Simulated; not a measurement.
**Run report: CH7GaOSi, single-point calculation**

The run: single-point calculation of CH7GaOSi. Method and program: RKS r2SCAN0-D4/def2-TZVPP.

The geometry is the reactant side of a reaction. The geometry comes from this level: PBE0-D4/def2-TZVP.

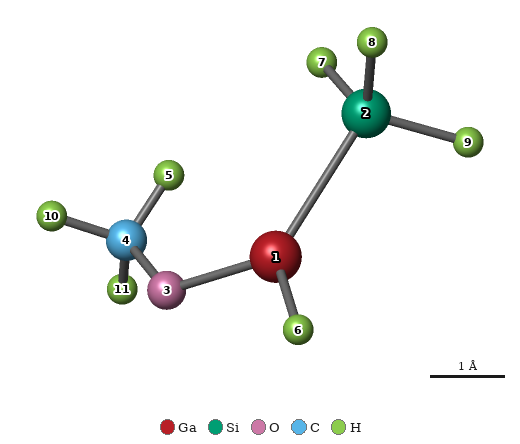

The input geometry (ball-and-stick view, seen at a tilt; atoms are numbered from 1 in the order of the input). Sticks mark near contacts. Bond lengths as drawn: C–H 1.10 Å, C–O 1.40 Å, Ga–H 1.56 Å, Ga–O 1.79 Å, Ga–Si 2.41 Å and H–Si 1.49 Å.

The input:
```yaml
crystal:
  periodic: [false, false, false]
  atoms:
    - {symbol: Ga, position_ang: [-0.821651, -0.067854, 1.126320]}
    - {symbol: Si, position_ang: [1.581131, -0.287833, 1.174277]}
    - {symbol: O, position_ang: [-1.646118, 0.200453, -0.434442]}
    - {symbol: C, position_ang: [-1.021661, 0.301769, -1.683857]}
    - {symbol: H, position_ang: [0.071118, 0.200616, -1.633779]}
    - {symbol: H, position_ang: [-1.840513, -0.125208, 2.310830]}
    - {symbol: H, position_ang: [2.211195, -0.182479, -0.169180]}
    - {symbol: H, position_ang: [2.163079, 0.771579, 2.044575]}
    - {symbol: H, position_ang: [1.950320, -1.607343, 1.758248]}
    - {symbol: H, position_ang: [-1.247467, 1.273489, -2.137464]}
    - {symbol: H, position_ang: [-1.399533, -0.477289, -2.355628]}
basis:
  gaussian: {orbitals: def2-TZVPP}
hamiltonian: {xc: {name: r2SCAN0}, dispersion: d4}
```

Launched with:
```bash
dft run in.yaml --threads 8 --pin off --events-out ev --progress --plain --max-ram 19148MiB
```

Log:
```
Functional definition: r2SCAN0
  name "r2SCAN0"
  cite "Bursch, Neugebauer, Ehlert & Grimme, J. Chem. Phys. 156, 134105 (2022) doi:10.1063/5.0086040"
  cite "Furness, Kaplan, Ning, Perdew & Sun, J. Phys. Chem. Lett. 11, 8208 (2020) doi:10.1021/acs.jpclett.0c02405"
  cite "Furness, Kaplan, Ning, Perdew & Sun, J. Phys. Chem. Lett. 11, 9248 (2020) doi:10.1021/acs.jpclett.0c03077"
  parent r2scan
  parameter a = 0.25
  parameter k0 = 0.174
  parameter k1 = 0.065
  parameter a1 = 4.9479
  exchange = (1 - a)*r2scan_x(k0 = k0, k1 = k1, a1 = a1) + a*exact_x
  correlation = r2scan_c
1448 factors; their error is unknown
mean field evaluation 1: about -63445.5266 eV, gradient 5.5e1 eV
mean field evaluation 2: about -63419.7263 eV, gradient 1.2e2 eV
mean field evaluation 4: about -63451.2034 eV, gradient 7.2e0 eV
mean field evaluation 8: about -63451.2765 eV, gradient 1.5e-1 eV
mean field evaluation 16: about -63451.4773 eV, gradient 8.6e-5 eV
mean field -63451.47728984 eV, -2331.7987814456 hartree, gradient 2.9e-5 eV, S^2 0.000000; 0 other end points of the search recorded, 0 dependent functions left out
reference -63451.47730196 eV, -2331.7987818909 hartree; 33, 33 occupied and 217, 217 virtual orbitals, 1448 factors
Total energy: -63451.54200652 eV, -2331.8011597397 hartree
```

Key numbers:

| quantity | value |
| --- | --- |
| outcome | converged |
| total energy | −63451.5420 eV |
| mean-field energy | −63451.4773 eV |
| dispersion energy | −0.0647 eV |
| SCF solution under orbital rotations | stable |
| hardware | 8 threads of Arm Neoverse V1, 23 GiB of memory available, shared host |
| wall time | 3.1 s (CPU time 21 s) |
| peak memory | 0.58 GiB |
